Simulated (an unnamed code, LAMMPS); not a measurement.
## Ga2O3 with crystalline order left by the classical run (95 atoms): a reference run and its variants

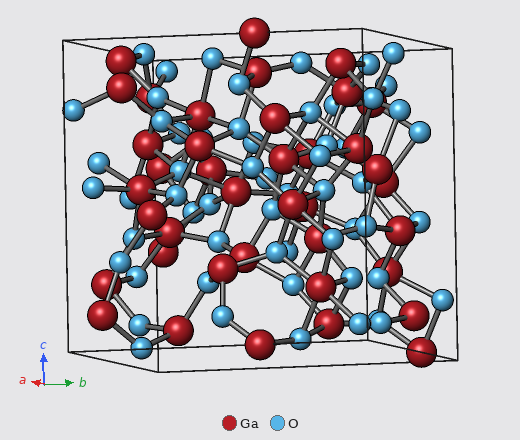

The cell (gallium red, oxygen blue). Some periodic images of atoms are drawn too.

Density of this cell: 4.64 g/cm³. The cell holds 95 atoms: 38 Ga and 57 O. Cell: a = 10.839 Å, b = 10.839 Å, c = 10.839 Å, α = 90.0°, β = 90.0°, γ = 90.0°. 95 atoms (38 Fe, 57 O) placed at random at 3.99 g/cm³, melted at 5000 K for 10 ps at fixed volume with the Morse and Coulomb pair potential with partial charges (Pedone, Malavasi, Menziani, Cormack and Segre, J. Phys. Chem. B 110, 11780 (2006)). Quenched from 5000 K to 300 K at 50 K/ps and fixed volume, held 5 ps, then minimised at fixed cell. Then Fe was replaced by Ga and the cell scaled by 1.003 (the potential has no terms for the new elements, so the cell is a start for a DFT relaxation).

Geometry: as built.

Reference run: Kohn-Sham DFT, PBE, PAW (set soft_2), plane waves (unnamed code), cutoff 420 eV, Γ point, gaussian smearing of 0.025 eV.

* r.m.s. force component: 0.3621 eV/Å
* pressure: -6.876 GPa
* gap (highest filled to lowest empty level): 1.146 eV
* SCF cycles: 9
* time: 44 s on 4 threads of Arm Neoverse V1, shared host

**Question.** The same geometry is run again with each of these changes. How far do the results move, and how long does each run take?
- functional HSE06
- functional r2SCAN (500 eV)
- functional LDA
- functional PBE0
- functional PBEsol

Each row is set against the plane-wave reference (Kohn-Sham DFT, PBE, PAW (set soft_2), plane waves; r.m.s. force component 0.362 eV/Å). Times are for 4 threads of Arm Neoverse V1, shared host. The reference's time includes grids, which some other runs skip.

```csv
run,"Δ force, r.m.s. (meV/Å)",share of r.m.s. force (%),Δ pressure (GPa),Δ gap (eV),cycles,time,host memory (GiB)
reference,-,-,-,-,9,44 s,1.9
functional HSE06,146,40.2,-6.87,1.60,23,13 min,4.9
functional r2SCAN (500 eV),115,31.6,-6.62,0.545,10,79 s,3.6
functional LDA,165,45.6,-9.38,-0.0959,10,39 s,1.8
functional PBE0,147,40.7,-7.01,2.33,23,13 min,4.9
functional PBEsol,77.7,21.5,-4.87,-0.0508,10,40 s,1.9
```

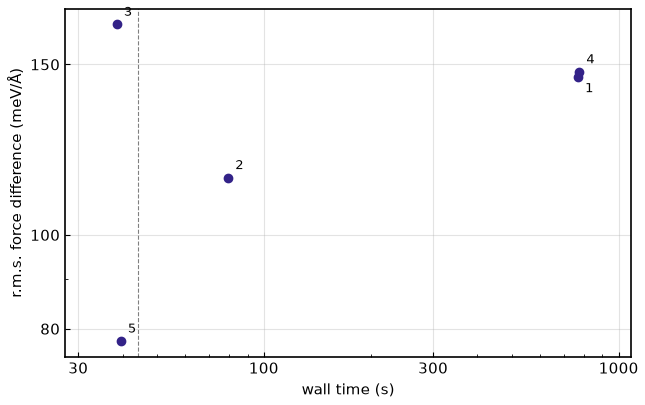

Force difference from the reference against wall time; the dashed line marks the reference's time. Points: 1 functional HSE06; 2 functional r2SCAN (500 eV); 3 functional LDA; 4 functional PBE0; 5 functional PBEsol.

Among the changes of functional, dispersion, potentials or spin set against this reference, functional LDA moves the forces most, by 165 meV/Å r.m.s. (46 %). The gap changes by +1.60 eV with HSE06. 

[Logs are printed without paths, hosts, clocks, repeated set-up lines and the standing remarks that a program may print on its own settings, such as how far it seeks lower states.]

[Hosts, paths, dates, database ids (printed as entryN), source tags and the programs' standing remarks are cut or masked in the printed files.]
